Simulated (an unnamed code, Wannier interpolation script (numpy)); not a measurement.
# PtRh: Hall response at cheaper and tighter settings, part 2 of 2

Aim: repeat the whole chain for PtRh with tighter settings, and see what each step buys.

unnamed code; PBEsol, plane waves, spinors with spin–orbit coupling; Wannier interpolation.

So far, spin Hall conductivity: step 4 (interpolation on dense meshes) 1372; step 7 (sums over the zone) 1284.

### 9. Wannier functions

Level of this step: PBEsol plane-wave DFT on spinors with spin-orbit coupling, PAW potentials; Wannier functions (unnamed code).

The Wannier step is made anew for this run.

Trial orbitals: Rh 5s, Rh 5p, Rh 4d, Pt 6s, Pt 6p and Pt 5d (36 spinor functions). The windows are counted from the Fermi energy of the run before: outer to 41.7 eV above it, frozen to 4.0 eV.

The input, input.yaml:

```yaml
crystal:
  lattice:
    - [1.370260657, 0.7911203592, 4.4762400203]
    - [-1.370260657, 0.7911203592, 4.4762400203]
    - [0.0, -1.5822407183, 4.4762400203]
  atoms:
    - { symbol: Rh, position: [0.5, 0.5, 0.5] }
    - { symbol: Pt, position: [0.0, 0.0, 0.0] }
kpoints:
  mp_grid: { grid: [11, 11, 11] }
scf:
  occupations: { method: fermi_dirac, width: 0.05 }
  n_extra_bands: 19
  max_iter: 120
hamiltonian:
  xc: pbesol
magnetization:
  noncollinear: true
  spin_orbit: true
checkpoint:
  read: ck
output:
  wannier:
    kmesh: [7, 7, 7]
    projections:
      - { species: Rh, l: s, shell: 5 }
      - { species: Rh, l: p, shell: 5 }
      - { species: Rh, l: d, shell: 4 }
      - { species: Pt, l: s, shell: 6 }
      - { species: Pt, l: p, shell: 6 }
      - { species: Pt, l: d, shell: 5 }
    seedname: w
    disentanglement:
      window: [12.85, 64.32]
      frozen_window: [12.85, 26.59]
      conv_tol: 1.0e-07
      mix: 1.0
    minimise: true
    conv_tol: 1.0e-05
    max_iter: 1500
    write_tb: true
```

Launch:

```bash
$ dft run input.yaml --threads 4 --pin off --max-ram 9216MiB --backend cpu --events-out ev --progress --plain --runs-dir out
```

Numbers of over 12 decimals in the logs are rounded to 6 here.

Output:

```text
[...]
Crystal: 2 atoms, lattice volume = 29.115 Å³
Basis set: ecut = 420 eV, 555 PW (Γ), FFT grids on a1−a3, a2−a3, a3
Bands: 54, of which v1, the nominal top of the filled ones, is band 35 counted from 1 (34 counted from 0)
Symmetry: 12 space group operations + 12 with time reversal
[...]
k-points: 146 of 1331
[...]
WARN: <dir> 422 periodic images of 422 elements of H(R) lie 4.88e-4 to 1.95e-3 Å beyond their element's nearest image, near the 9.77e-4 Å window within which an element is shared among its images; whether they share it moves the interpolated H(k) by 1.1e-2 eV (Frobenius norm, root mean square over the Brillouin zone); at the model's own mesh points H(k) does not change
[key lines of the parts left out:]
SCF converged after 3 iterations
Magnetization: |M| = 0.0000 μB,  M = (+0.0000, +0.0000, +0.0000) μB
Free energy (F): -18758.324529 eV
Fermi energy:    22.589295 eV
```

Run time: 62 s. Hardware: 4 threads of Intel Xeon Platinum 8488C (Sapphire Rapids), shared host; peak memory 2.2 GiB; 3.1 min of CPU time.

Read from the output:

```yaml
gauge_invariant_spread: 29.42 Å²
total_spread: 36.83 Å²
line_searches_of_the_spread: 44
subspace_iterations: 180
mean_miss_of_frozen_states_between_mesh_points: 0.002048 eV
```

### 10. Berry-phase sums

The script again builds its own model from the overlaps and sums it.

The input, berry.in:

```
seed = w
model = projections
fermi_energy = 22.58930
temperature = 300
threads = 4
electrons = 19
meshes = 14 14 14  35 35 35  56 56 56
reduce_mesh = true
outer_window = 12.85 63.60
frozen_window = 12.85 26.59
subspace_iterations = 15
spread_steps = 150
start = atomic
l_leaves_out = 2 5  # p shells of the metals
broadening = 0.1
bands_file = bands.tsv
path = 0 0 0  0.5 0.5 0.5  0.81250919 0.18749081 0.5  0.5 -0.18749081 0.18749081  0.5 0 0  0 0 0
check_window = 1.5
```

Launch:

```bash
$ python berry.py berry.in
```

Output:

```text
Wannier interpolation of Berry-phase quantities

 bands 88, functions 36, k-points 343 (7 7 7), neighbours 8
 states in the outer window: 64 to 70; frozen: 20 to 24
 subspace: Omega_I = 30.1394 A^2 after 15 iterations; least singular value of the projections 4.71e-02; spread descent 72 steps; share on the trial orbitals 0.9928
 total spread 48.7164 A^2
   n      centre (A)                     spread (A^2)
   1    0.0000    0.0000    6.7144     1.7508
   2    0.0000    0.0000    6.7144     1.7508
   3    0.0000    0.0000    6.7144     2.2889
   4    0.0000    0.0000    6.7144     2.2889
   5    0.0000    0.0000    6.7144     2.2534
   6    0.0000    0.0000    6.7144     2.2534
[...]
sums are averaged over 24 operations of the point group (12 with time reversal)
 Fermi level of the model for 19 electrons at 300 K: 22.5811 eV (-8 meV from the typed one)

 bands on the path within 1.5 eV of the Fermi level: miss against the run's own, r.m.s. 2.1 meV, largest 17 meV (936 levels)
 model ready after 68 s

 anomalous Hall conductivity at the Fermi level (S/cm)
   mesh            T = 0: yz          zx          xy    |  T: yz          zx          xy       seconds   points summed
   14   14   14          0.0         0.0         0.0  |         0.0         0.0         0.0       2.4      2744
   35   35   35          0.0         0.0         0.0  |         0.0         0.0         0.0       6.2      6517
   56   56   56          0.0         0.0         0.0  |         0.0         0.0         0.0      20.6     22295
 mesh 14 14 14: spin Hall z:xy x:yz y:zx    1141.7    1930.6    1772.9; orbital    2618.1    2834.4    3229.5; Nernst   0.000   0.000   0.000
 mesh 35 35 35: spin Hall z:xy x:yz y:zx    1333.2    1898.6    1868.5; orbital    2849.6    2964.1    3293.0; Nernst   0.000   0.000   0.000
 mesh 56 56 56: spin Hall z:xy x:yz y:zx    1321.6    1890.6    1887.3; orbital    2845.6    3030.4    3296.5; Nernst   0.000   0.000   0.000
 largest part removed by the averaging on the shifted mesh 14 14 14 (noise of model and mesh): ahc 0, shc 90, ohc 237

 at the Fermi level, T = 300 K: states below 19.004, density of states 3.114 /eV a cell
[...]
plasma energies xx yy zz (eV):    7.327    7.327    7.394
[...]
spin Hall conductivity ((hbar/e) S/cm); rows current, columns field
   x       -12.6        0.0        0.0
             0.0       12.6     1890.6
             0.0    -1887.3        0.0
   y         0.0       12.6    -1890.6
            12.6        0.0        0.0
          1887.3        0.0        0.0
   z         0.0     1321.6        0.0
         -1321.6        0.0        0.0
             0.0        0.0        0.0
 orbital (atom-centred) Hall conductivity ((hbar/e) S/cm); rows current, columns field
   x       270.8        0.0        0.0
             0.0     -270.8     3030.4
             0.0    -3296.5        0.0
   y         0.0     -270.8    -3030.4
          -270.8        0.0        0.0
          3296.5        0.0        0.0
   z         0.0     2845.6        0.0
         -2845.6        0.0        0.0
             0.0        0.0        0.0
[...]
done after 97 s
```

It took 97 s on 4 threads; peak memory 1.6 GiB; 3.1 min of CPU time.

The model follows the run's bands within 1.5 eV of the Fermi energy to 2.1 meV r.m.s. and 17 meV at worst, inside the 50 and 400 meV that were set as limits.

On the meshes from coarse to fine the spin Hall component z:xy at 300 K reads 1142, 1333 and 1322 (hbar/e) S/cm. The last step changes it by under 1 %.

### 11. Trends

| run | spin Hall conductivity ((hbar/e) S/cm) | miss along the path near the Fermi energy, r.m.s. (eV) | core-minutes |
| --- | --- | --- | --- |
| 420 eV, SCF 7×7×7, Wannier 5×5×5 | 1372 | 0.0107 | 4.1 |
| 420 eV, SCF 9×9×9, Wannier 6×6×6 | 1284 | 0.00253 | 6.4 |
| 420 eV, SCF 11×11×11, Wannier 7×7×7 | 1322 | 0.00211 | 11 |

The runs together, line z:xy. The spin Hall conductivity, z:xy by shift of the Fermi energy, zero at the neutral filling; values in (hbar/e) S/cm:

| shift of the Fermi energy (eV) | 420 eV, SCF 7×7×7, Wannier 5×5×5 | 420 eV, SCF 9×9×9, Wannier 6×6×6 | 420 eV, SCF 11×11×11, Wannier 7×7×7 |
| --- | --- | --- | --- |
| -1.4 | 55.2 | 95.9 | 82.9 |
| -1.2 | 236 | 257 | 254 |
| -1.0 | 352 | 343 | 352 |
| -0.8 | 662 | 672 | 659 |
| -0.6 | 1010 | 1008 | 1000 |
| -0.4 | 1222 | 1233 | 1234 |
| -0.2 | 1177 | 1120 | 1204 |
| 0.0 | 1372 | 1284 | 1322 |
| 0.2 | 1890 | 1749 | 1797 |
| 0.4 | 1944 | 1908 | 1849 |
| 0.6 | 1201 | 1231 | 1177 |
| 0.8 | 744 | 742 | 741 |
| 1.0 | 584 | 573 | 583 |
| 1.2 | 496 | 482 | 491 |
| 1.4 | 415 | 405 | 414 |

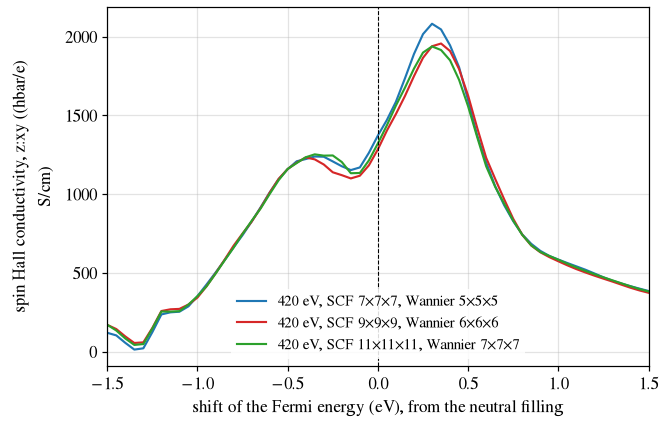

Spin Hall conductivity, z:xy against shift of the Fermi energy.

### 12. Outcome

| Quantity | Value |
| --- | --- |
| spin Hall conductivity z:xy, 420 eV, SCF 7×7×7, Wannier 5×5×5 | 1372 (hbar/e) S/cm |
| spin Hall conductivity z:xy, 420 eV, SCF 9×9×9, Wannier 6×6×6 | 1284 (hbar/e) S/cm |
| spin Hall conductivity z:xy, 420 eV, SCF 11×11×11, Wannier 7×7×7 | 1322 (hbar/e) S/cm |

What this shows: From the first to the last of the runs compared the spin Hall conductivity goes from 1372 to 1322 (hbar/e) S/cm, at 2.7 times the cost; the last two runs agree within 3 %. The key l_leaves_out is set in some of the runs alone, so the orbital Hall values in their logs rest on different operators. Some of the Wannier steps also ran the program's own minimisation, which adds to their cost and isn't used in the sums. Only the intrinsic part is computed; wherever there are carriers, scattering adds side-jump and skew parts of either sign. The cell comes from a database of computed structures and need not be a phase that has been made.

[Logs and program files are shortened in this print: banners, set-up blocks, solver, clock and traceback lines can be left out without a mark of their own.]

[Logs are printed without paths, hosts, clocks, repeated set-up lines and the standing remarks that a program may print on its own settings, such as how far it seeks lower states.]

[Hosts, paths, dates, database ids (printed as entryN), source tags and the programs' standing remarks are cut or masked in the printed files.]

[Where a cell is said to come from a database of computed structures, the database is the Materials Project.]

[Lattice constants of own cells that a recipe calls measured were typed without a cited source.]
